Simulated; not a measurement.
**Al_i (6-fold void) in SrAl2S4 (Cccm): charge-transition levels and formation energies**

Aim: at which Fermi levels does Al_i (6-fold void) in SrAl2S4 (Cccm) change its charge? The model is a cell of 56 host atoms with 1 Al put in.

Method: place-levels on PBEsol runs: charge-transition levels and formation energies with image-charge correction and potential alignment at the atomic sites.

## (1) The starting structure

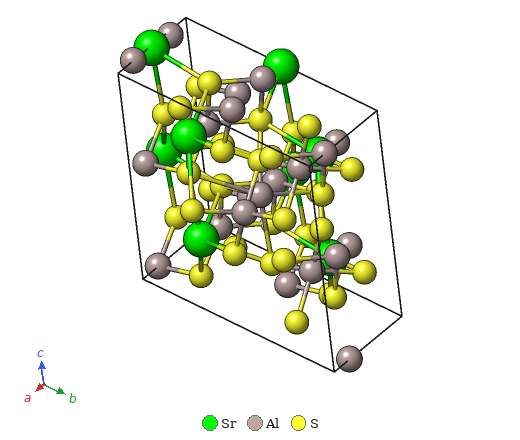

The starting structure, seen slightly off an axis (strontium green, aluminium light grey, sulfur yellow). Bonds to atoms that aren't drawn are left out. Some periodic images of atoms are drawn too.

The cell holds 57 atoms: 8 Sr, 17 Al and 32 S. Its edges and angles: a = 14.695 Å, b = 11.978 Å, c = 11.937 Å, α = 75.8°, β = 52.2°, γ = 52.0°. It derives from SrAl2S4 (space group Cccm). Nearest the centre at fractional (0.356, 0.370, 0.130): Al57 at 0.00 Å, S49 at 2.93 Å, S33 at 2.94 Å, Sr5 at 2.97 Å, Sr8 at 2.97 Å, S37 at 3.02 Å, S54 at 3.07 Å, S51 at 3.18 Å.

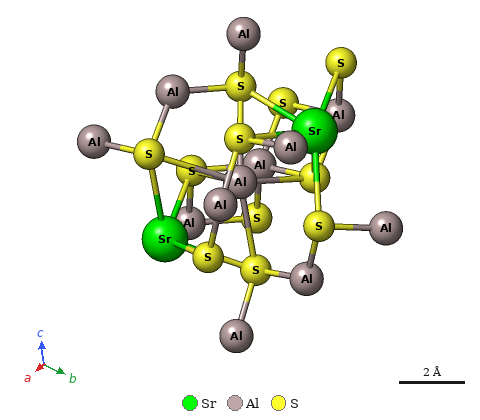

The atoms within 5 Å of the centre.

Known beforehand: the electronic dielectric constant, (5.15, 4.65, 4.64), and the static one, (9.32, 8.46, 7.92), from a response run on this crystal (DFPT, PBEsol) at that run's own cell.

The cell's shortest repeat is 11.8 Å.

## (2) The runs of each charge state

A transition level is the Fermi level at which two charge states cost the same, so each charge needs its own total energy, at its own relaxed structure.

Each atom starts 0.05 Å or so off its site in a random direction. Forces are taken at one point at (¼, ¼, ¼). The cell holds 1 electron fewer than the neutral one, with a uniform background that keeps it neutral on the whole.

The sampling was tested on the host first: at the k-points planned (1x1x1 shifted 0.25 0.25 0.25) its energy lies 0.001 eV an atom from the dense-mesh value, under the bound of 0.02 eV set for this test; that bounds the host's error, not the defect's.

One of the inputs; charge, spin and start change from state to state.

qp1.relax/input.yaml reads:

```yaml
crystal:
  lattice:
    - [0.0, 10.36681709, 10.41477452]
    - [5.91708563, 0.0, 10.41477452]
    - [5.91708563, 10.36681709, 0.0]
  atoms:
    - { symbol: Sr, position: [0.375, 0.875, 0.125] }
    - { symbol: Sr, position: [0.375, 0.875, 0.625] }
    - { symbol: Sr, position: [0.875, 0.375, 0.125] }
    - { symbol: Sr, position: [0.875, 0.375, 0.625] }
    - { symbol: Sr, position: [0.125, 0.625, 0.375] }
    - { symbol: Sr, position: [0.125, 0.625, 0.875] }
    - { symbol: Sr, position: [0.625, 0.125, 0.375] }
    - { symbol: Sr, position: [0.625, 0.125, 0.875] }
    - { symbol: Al, position: [0.11860939, 0.88139061, 0.11981368] }
    - { symbol: Al, position: [0.11860939, 0.88139061, 0.61981368] }
    - { symbol: Al, position: [0.61860939, 0.38139061, 0.11981368] }
    - { symbol: Al, position: [0.61860939, 0.38139061, 0.61981368] }
    - { symbol: Al, position: [0.38139061, 0.61860939, 0.38018632] }
    - { symbol: Al, position: [0.38139061, 0.61860939, 0.88018632] }
    - { symbol: Al, position: [0.88139061, 0.11860939, 0.38018632] }
    - { symbol: Al, position: [0.88139061, 0.11860939, 0.88018632] }
    - { symbol: Al, position: [0.36981368, 0.13018632, 0.36860939] }
    - { symbol: Al, position: [0.36981368, 0.13018632, 0.86860939] }
    - { symbol: Al, position: [0.86981368, 0.63018632, 0.36860939] }
    - { symbol: Al, position: [0.86981368, 0.63018632, 0.86860939] }
    - { symbol: Al, position: [0.13018632, 0.36981368, 0.13139061] }
    - { symbol: Al, position: [0.13018632, 0.36981368, 0.63139061] }
    - { symbol: Al, position: [0.63018632, 0.86981368, 0.13139061] }
    - { symbol: Al, position: [0.63018632, 0.86981368, 0.63139061] }
    - { symbol: S, position: [0.32363615, 0.67636385, 0.09106717] }
    - { symbol: S, position: [0.32363615, 0.67636385, 0.59106717] }
    - { symbol: S, position: [0.82363615, 0.17636385, 0.09106717] }
    - { symbol: S, position: [0.82363615, 0.17636385, 0.59106717] }
    - { symbol: S, position: [0.17636385, 0.82363615, 0.40893283] }
    - { symbol: S, position: [0.17636385, 0.82363615, 0.90893283] }
    - { symbol: S, position: [0.67636385, 0.32363615, 0.40893283] }
    - { symbol: S, position: [0.67636385, 0.32363615, 0.90893283] }
    - { symbol: S, position: [0.34106717, 0.15893283, 0.07363615] }
    - { symbol: S, position: [0.34106717, 0.15893283, 0.57363615] }
    - { symbol: S, position: [0.84106717, 0.65893283, 0.07363615] }
    - { symbol: S, position: [0.84106717, 0.65893283, 0.57363615] }
    - { symbol: S, position: [0.15893283, 0.34106717, 0.42636385] }
    - { symbol: S, position: [0.15893283, 0.34106717, 0.92636385] }
    - { symbol: S, position: [0.65893283, 0.84106717, 0.42636385] }
    - { symbol: S, position: [0.65893283, 0.84106717, 0.92636385] }
    - { symbol: S, position: [0.41743096, 0.91743096, 0.33256904] }
    - { symbol: S, position: [0.41743096, 0.91743096, 0.83256904] }
    - { symbol: S, position: [0.91743096, 0.41743096, 0.33256904] }
    - { symbol: S, position: [0.91743096, 0.41743096, 0.83256904] }
    - { symbol: S, position: [0.08256904, 0.08256904, 0.16743096] }
    - { symbol: S, position: [0.08256904, 0.08256904, 0.66743096] }
    - { symbol: S, position: [0.58256904, 0.58256904, 0.16743096] }
    - { symbol: S, position: [0.58256904, 0.58256904, 0.66743096] }
    - { symbol: S, position: [0.08256904, 0.58256904, 0.16743096] }
    - { symbol: S, position: [0.08256904, 0.58256904, 0.66743096] }
    - { symbol: S, position: [0.58256904, 0.08256904, 0.16743096] }
    - { symbol: S, position: [0.58256904, 0.08256904, 0.66743096] }
    - { symbol: S, position: [0.41743096, 0.41743096, 0.33256904] }
    - { symbol: S, position: [0.41743096, 0.41743096, 0.83256904] }
    - { symbol: S, position: [0.91743096, 0.91743096, 0.33256904] }
    - { symbol: S, position: [0.91743096, 0.91743096, 0.83256904] }
  supercell: [1, 1, 1]
  defects:
    - { interstitial: { symbol: Al, position: [0.356364, 0.370336, 0.129664] } }
total_charge: 1
basis:
  ecutwfc: 420
  xc_grid: 2
hamiltonian:
  xc: pbesol
kpoints:
  mp_grid: { grid: [1, 1, 1], shift: [0.25, 0.25, 0.25] }
scf:
  occupations: { method: fixed }
  max_iter: 60
output:
  forces: true
  charged_corrections: { epsilon: [5.15, 4.65, 4.64], static_epsilon: [9.32, 8.46, 7.92] }
relax:
  f_tol: 0.02
  max_steps: 80
  random_displacement: { amplitude: 0.05, seed: 1317 }
checkpoint:
  write: "../qp1.relax.run"
  compress: false
  write_wavefunctions: true
  write_every: 100000
```

Started as:

```sh
> dft run input.yaml --threads 4 --pin off --max-ram 7536MiB --backend cpu --events-out ev --progress --plain --runs-dir out
```

The relaxed structure is kept and the sampling changed to a 2×2×2 shifted mesh.

The run of this state that the levels use, under PBEsol:

qp1.point/input.yaml reads:

```yaml
crystal:
  checkpoint: "../qp1.relax.run"
  host: checkpoint
total_charge: 1
basis:
  ecutwfc: 420
  xc_grid: 2
hamiltonian:
  xc: pbesol
kpoints:
  mp_grid: { grid: [2, 2, 2], shift: [0.5, 0.5, 0.5] }
scf:
  occupations: { method: fermi_dirac, width: 0.01 }
  max_iter: 60
output:
  forces: true
  eigenvalues: true
  charged_corrections:
    epsilon: [5.15, 4.65, 4.64]
    static_epsilon: [9.32, 8.46, 7.92]
    defect_position: [0.356364, 0.370336, 0.129664]
  eigenstates: { localisation: true }
  populations: true
  band_densities: [{ bands: [v1, v1] }, { bands: [c1, c1] }]
  write_density: true
  write_potential: true
  volumetric_format: npy
  elf: true
checkpoint:
  read: "../qp1.relax.run"
  write: "../qp1.point.run"
  compress: false
  write_wavefunctions: false
  write_every: 100000
```

Relaxations under PBEsol at one point at (¼, ¼, ¼); times on 4 threads of Arm Neoverse V1, shared host:

| charge | moment (μB) | occupations | outcome | steps | largest displacement against the far atoms (Å) | time |
| --- | --- | --- | --- | --- | --- | --- |
| 0 | 1 | fixed | converged | 6 | 0.29 | 2.4 min |
| +1 | 0 | fixed | converged | 6 | 0.26 | 69 s |
| +2 | 1 | fixed | converged | 14 | 0.81 | 5.4 min |
| +3 | 0 | fixed | converged | 12 | 1.30 | 2.1 min |

Single points under PBEsol at a 2×2×2 shifted mesh; times on 4 threads of Arm Neoverse V1, shared host:

| charge | moment (μB) | occupations | outcome | time |
| --- | --- | --- | --- | --- |
| 0 | 1 | fermi-dirac | converged | 3 min |
| +1 | 0 | fermi-dirac | converged | 88 s |
| +2 | 1 | fermi-dirac | converged | 2.9 min |
| +3 | 0 | fermi-dirac | converged | 83 s |

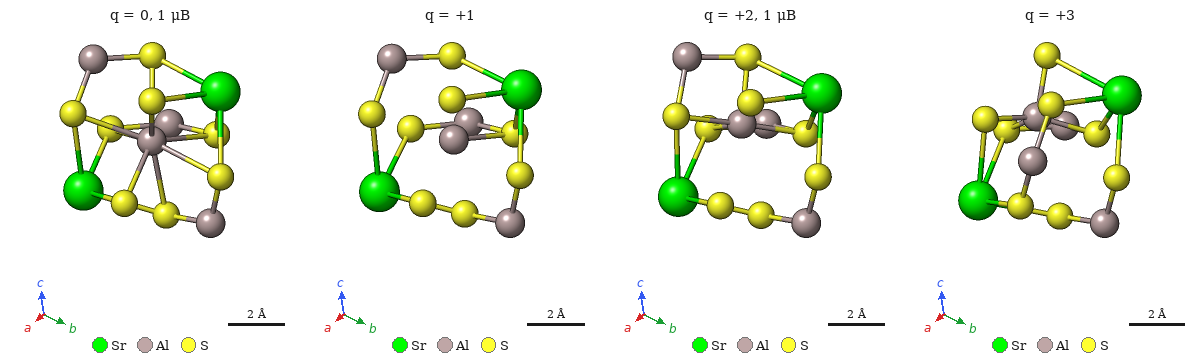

The structures near the centre after relaxation with PBEsol, by charge.

Distances (Å) from Al57 to the nearest atoms after relaxation with PBEsol:

| charge | moment (μB) | 1. | 2. | 3. | 4. | 5. | 6. |
| --- | --- | --- | --- | --- | --- | --- | --- |
| 0 | 1 | S 3.12 | S 3.12 | S 3.13 | Sr 3.13 | Sr 3.13 | S 3.14 |
| +1 | 0 | S 2.71 | S 2.77 | S 2.88 | S 3.00 | Sr 3.25 | Sr 3.25 |
| +2 | 1 | S 2.39 | S 2.39 | S 2.64 | S 2.73 | Al 3.12 | Al 3.16 |
| +3 | 0 | S 2.27 | S 2.27 | S 2.39 | S 2.39 | Al 2.97 | Al 2.97 |

## (3) Levels against the band edges, PBEsol

A charged cell interacts with its images and the background, and its potential has another zero than the host's. place-levels removes the first by a point-charge model, screened by the static dielectric constant since the ions have relaxed around the charge, and the second by comparing potentials at atoms far from the defect.

The host is a run of the defect-free crystal in the same cutoffs, grids and k-points, so that basis and sampling errors cancel in part in the differences. Its band edges come from a run of the primitive cell that searches the zone for them. The host is run in a cell of 28 atoms on a matching mesh. Chemical potentials are energies per atom of Al (fcc), run with the same functional and cutoff.

levels.point.yaml reads:

```yaml
host:
  run: host.point.run
  levels_from: { run: edges.point.run }
states: [q0_M1.point.run, qp1.point.run, qp2_M1.point.run, qp3.point.run]
geometry_from:
  q0_M1.point.run: q0_M1.relax.run
  qp1.point.run: qp1.relax.run
  qp2_M1.point.run: qp2_M1.relax.run
  qp3.point.run: qp3.relax.run
  host.point.run: host.relax.run
chemical_potentials:
  Al:
    energy: -524.553864
    dataset: <sha256 of the dataset>
epsilon: [5.15, 4.65, 4.64]
static_epsilon: [9.32, 8.46, 7.92]
vertical:
  - { from: qp1.point.run, to: qp1.point_neutral.run }
  - { from: qp2_M1.point.run, to: qp2_M1.point_neutral.run }
  - { from: qp3.point.run, to: qp3.point_neutral.run }
```

Started as:

```sh
> dft place-levels levels.point.yaml -- --threads 4 --pin off --max-ram 7536MiB
```

Numbers of over 12 decimals in the logs are rounded to 6 here.

What it wrote:

```text
[... repeated set-up lines and file paths are left out, and long positions are rounded to six places ...]
(+3/+2) 0.493 eV above the valence edge, 3.307 eV under the conduction edge
(+2/+1) 0.757 eV above the valence edge, 3.043 eV under the conduction edge
(+1/0) 3.002 eV above the valence edge, 0.798 eV under the conduction edge
formation energy of charge +3: -1.426 eV with the Fermi level at the valence edge
formation energy of charge +2: -0.934 eV with the Fermi level at the valence edge
formation energy of charge +1: -0.176 eV with the Fermi level at the valence edge
formation energy of charge 0: +2.826 eV with the Fermi level at the valence edge
vertical +1 to 0: no energy, since no alignment is typed
  the change from vertical[0].from (qp1.point.run) to vertical[0].to (qp1.point_neutral.run): by its spins about the atoms it stands at 0.330 0.382 0.116, with an rms radius of about 3.7 Å (2.1 2.1 2.2 Å across the planes of the cell's vectors); [...]
vertical +2 to 0: no energy, since no alignment is typed
  the change from vertical[1].from (qp2_M1.point.run) to vertical[1].to (qp2_M1.point_neutral.run): by its potential at epsilon [5.15, 4.65, 4.64] it stands at 0.315 0.325 0.170, with an rms radius of about 3.6 Å (2.0 2.0 2.2 Å across the planes of the cell's [...]
vertical +3 to 0: no energy, since no alignment is typed
  the change from vertical[2].from (qp3.point.run) to vertical[2].to (qp3.point_neutral.run): by its potential at epsilon [5.15, 4.65, 4.64] it stands at 0.323 0.324 0.191, with an rms radius of about 3.6 Å (2.2 2.2 1.8 Å across the planes of the cell's [...]
  edges by pbesol of host.levels_from (edges.point.run), its mesh sampled to repeats of 31.24 Å (the valence edge +0.086 eV and the conduction edge -0.172 eV from those of the host's own run), gap 3.800 eV; the host is sampled to repeats of 23.87 Å
  the defect's cells are sampled to repeats of 23.87 Å, like sampling
  charge +3: -65269.0781 eV with its correction of +2.166 eV, at epsilon [9.32, 8.46, 7.92], aligned at sites: +0.0523 eV, mean over 14 atomic sites at or beyond 5.92 Å from the defect at [0.3564, 0.3703, 0.1297], with +0.000000 for the charge's moments and [...]
  charge +2: -65264.1433 eV with its correction of +1.056 eV, at epsilon [9.32, 8.46, 7.92], aligned at sites: +0.0815 eV, mean over 14 atomic sites at or beyond 5.92 Å from the defect at [0.3564, 0.3703, 0.1297], with +0.000000 for the charge's moments and [...]
  charge +1: -65258.9442 eV with its correction of +0.340 eV, at epsilon [9.32, 8.46, 7.92], aligned at sites: +0.1165 eV, mean over 14 atomic sites at or beyond 5.92 Å from the defect at [0.3564, 0.3703, 0.1297], with -0.004242 for the charge's moments and [...]
  charge 0: +0.000 eV for its dipole among its images, +0.001 omitted
  of states[3] (qp3.point.run): it parts from the run at its places by a charge that spreads by about 2.2 Å along one vector (1.6 Å or more is wide), by its potential at epsilon [5.15, 4.65, 4.64], taken for that of held ions (one typed too small widens it), [...]
  of states[2] (qp2_M1.point.run): it parts from the run at its places by a charge that spreads by about 2.2 Å along one vector (1.6 Å or more is wide), by its potential at epsilon [5.15, 4.65, 4.64], taken for that of held ions (one typed too small widens [...]
  of states[1] (qp1.point.run): it parts from the run at its places by a charge that spreads by about 2.2 Å along one vector (1.6 Å or more is wide), by the spins about the atoms, where the cell does not tell a trapped carrier from a band state. [...]
  of states[0] (q0_M1.point.run): its displacements don't fall off away from the defect: farther atoms stand 0.03 Å off the host's places. [...]
  of vertical[0].from (qp1.point.run): its displacements don't fall off away from the defect: farther atoms stand 0.041 Å off the host's places. [...]
  of vertical[0].to (qp1.point_neutral.run): its displacements don't fall off away from the defect: farther atoms stand 0.041 Å off the host's places. [...]
  of vertical[1].from (qp2_M1.point.run): its displacements don't fall off away from the defect: farther atoms stand 0.067 Å off the host's places. [...]
  of vertical[1].to (qp2_M1.point_neutral.run): its displacements don't fall off away from the defect: farther atoms stand 0.067 Å off the host's places. [...]
  of vertical[2].from (qp3.point.run): its displacements don't fall off away from the defect: farther atoms stand 0.082 Å off the host's places. [...]
  of vertical[2].to (qp3.point_neutral.run): its displacements don't fall off away from the defect: farther atoms stand 0.082 Å off the host's places. [...]
```

It took 0.48 s on 4 threads of Arm Neoverse V1, shared host.

Under PBEsol the gap is 3.80 eV, (+3/+2) 0.49, (+2/+1) 0.76, (+1/0) 3.00 eV.

Levels between the charges placed, in eV above the valence top:

|  | gap (eV) | (+3/+2) | (+2/+1) | (+1/0) |
| --- | --- | --- | --- | --- |
| PBEsol | 3.80 | 0.49 | 0.76 | 3.00 |

Corrections by state:

| charge | moment (μB) | image terms and alignment (eV) | band filling (eV) | ε used | over the lowest of its charge, as the program ranks them, band filling apart (eV) |
| --- | --- | --- | --- | --- | --- |
| +3 | 0.0 | 2.166 | - | principal values (7.92, 8.46, 9.32) | 0.000 |
| +2 | 1.0 | 1.056 | - | principal values (7.92, 8.46, 9.32) | 0.000 |
| +1 | 0.0 | 0.340 | - | principal values (7.92, 8.46, 9.32) | 0.000 |
| 0 | 1.0 | 0.000 | - | - | 0.000 |

The charged structures listed were also run neutral, and place-levels reads from each pair, by the potential or the spins, how wide the charge is by which they differ; that can be the carrier of either run.

| charge | rms radius (Å) | spread where it is widest against the cell (Å) | wide from (Å) | reading |
| --- | --- | --- | --- | --- |
| +3 | 3.6 | 2.19 | 1.60 | wide |
| +2 | 3.6 | 2.16 | 1.60 | wide |
| +1 | 3.7 | 2.18 | 1.60 | wide |

The neutral runs of these pairs need not share the spin of the lowest neutral state, and very wide values only mean spread over the cell.

From the program's caveats on the states, each cut to its opening words:

- charge +3, +2 (1 μB): it parts from the run at its places by a charge that spreads by about 2.2 Å along one vector (1.6 Å or more is wide), by its potential at epsilon [5.15, 4.65, [...]
- charge +3: its alignment with the host at atomic sites is doubtful: the mean over the far sites moves by -0.1166 eV from their farther parts to their nearer, more than [...]
- charge +3: its displacements don't fall off away from the defect: farther atoms stand 0.082 Å off the host's places
- charge +2 (1 μB): its alignment with the host at atomic sites is doubtful: the mean over the far sites moves by -0.0874 eV from their farther parts to their nearer, more than [...]
- charge +2 (1 μB): its displacements don't fall off away from the defect: farther atoms stand 0.067 Å off the host's places
- charge +1: it parts from the run at its places by a charge that spreads by about 2.2 Å along one vector (1.6 Å or more is wide), by the spins about the atoms, where the [...]
- charge +1: its displacements don't fall off away from the defect: farther atoms stand 0.041 Å off the host's places
- charge 0 (1 μB): its displacements don't fall off away from the defect: farther atoms stand 0.03 Å off the host's places

Chemical potentials of the elements' reference phases, run alike. Formation energy by charge state (elemental references; gap 3.80 eV):

| charge | at valence top (eV) | at conduction bottom (eV) | correction included (eV) |
| --- | --- | --- | --- |
| +3 | -1.43 | 9.97 | 2.17 |
| +2 | -0.93 | 6.67 | 1.06 |
| +1 | -0.18 | 3.62 | 0.34 |
| 0 | 2.83 | 2.83 | 0.00 |

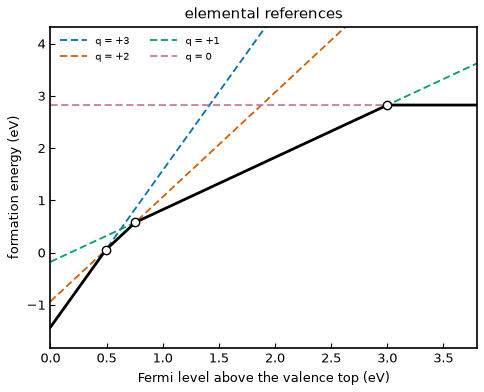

Formation energy against Fermi level; the thick line follows the lowest charge state and circles mark the transition levels.

## (4) The same at the relaxations' own k-points

The relaxations' own energies give the levels at their sampling, for comparison.

levels.relax_mesh.yaml reads:

```yaml
host:
  run: host.relax.run
  levels_from: { run: edges.relax.run }
states: [q0_M1.relax.run, qp1.relax.run, qp2_M1.relax.run, qp3.relax.run]
chemical_potentials:
  Al:
    energy: -524.553864
    dataset: <sha256 of the dataset>
```

Started as:

```sh
> dft place-levels levels.relax_mesh.yaml -- --threads 4 --pin off --max-ram 7536MiB
```

What it wrote:

```text
(+3/+2) 0.487 eV above the valence edge, 3.313 eV under the conduction edge
(+2/+1) 0.729 eV above the valence edge, 3.071 eV under the conduction edge
(+1/0) 2.977 eV above the valence edge, 0.823 eV under the conduction edge
formation energy of charge +3: -1.423 eV with the Fermi level at the valence edge
formation energy of charge +2: -0.936 eV with the Fermi level at the valence edge
formation energy of charge +1: -0.207 eV with the Fermi level at the valence edge
formation energy of charge 0: +2.770 eV with the Fermi level at the valence edge
  edges by pbesol of host.levels_from (edges.relax.run), its mesh sampled to repeats of 31.24 Å (the valence edge +0.116 eV and the conduction edge -0.173 eV from those of the host's own run), gap 3.800 eV; the host is sampled to repeats of 11.94 Å
[... the lines on each state left out ...]
```

Wall time 0.16 s (4 threads).

Levels between neighbouring charges, in eV above the valence top:

|  | gap (eV) | (+3/+2) | (+2/+1) | (+1/0) |
| --- | --- | --- | --- | --- |
| one point at (¼, ¼, ¼) | 3.80 | 0.49 | 0.73 | 2.98 |
| a 2×2×2 shifted mesh | 3.80 | 0.49 | 0.76 | 3.00 |

Going from one point at (¼, ¼, ¼) to a 2×2×2 shifted mesh moves the levels that carry no band-filling term by up to 0.03 eV and formation energies against the elements by up to 0.06 eV.

(Continued in part 2 of 2.)

[Logs are printed without paths, hosts, clocks, repeated set-up lines and the standing remarks that a program may print on its own settings, such as how far it seeks lower states.]

[Hosts, paths, dates, database ids (printed as entryN), source tags and the programs' standing remarks are cut or masked in the printed files.]

[Where a table of states has a column of steps, it counts the stored structures, which are thinned; the runs took as many ionic steps or more.]

[A defect's name tells the site on which it was built; relaxed atoms can leave that site.]

[For some hosts the program warned that the k-mesh of the response run may be too coarse for force constants and the static dielectric constant; such warnings are not shown here.]
